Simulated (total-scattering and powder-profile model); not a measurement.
# A simulated diffractometer scan of AlHO₂

Diaspore (AlHO₂) (space group Pnma, No. 62), a = 9.421 Å, b = 2.845 Å and c = 4.401 Å. The scan is simulated, not measured: kinematic lines for Cu Kα₁ and Kα₂ radiation, an instrument's peak width, crystallites of 100 nm, a background and counting noise; each point is the mean of four steps.

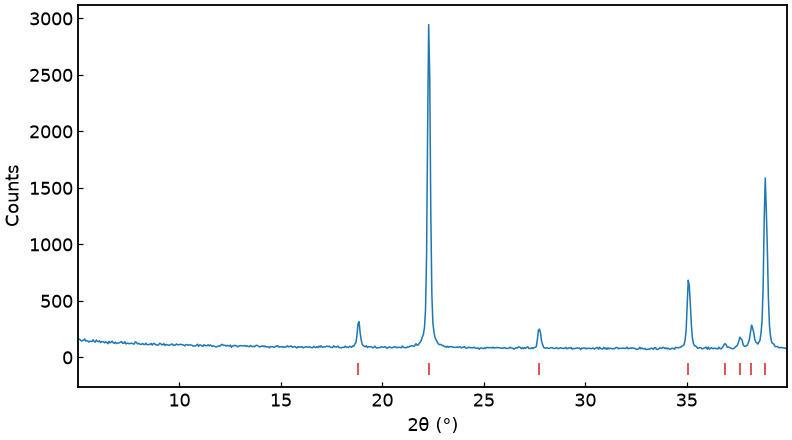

The ticks mark the lines that reach 0.4 % of the strongest; all seven that reach 3 % of the strongest form maxima of their own. The highest peak, at 22.29°, is (101) with d = 3.987 Å. Kα₂ sets a second peak of half the height beside each line, 0.10° higher for (111) at 38.9°, where a line is 0.14° wide, so that the two merge. Between the peaks the scan holds about 77 counts, which scatter by about 4 by chance, so lines under some 0.5 % of the highest peak are lost in noise.
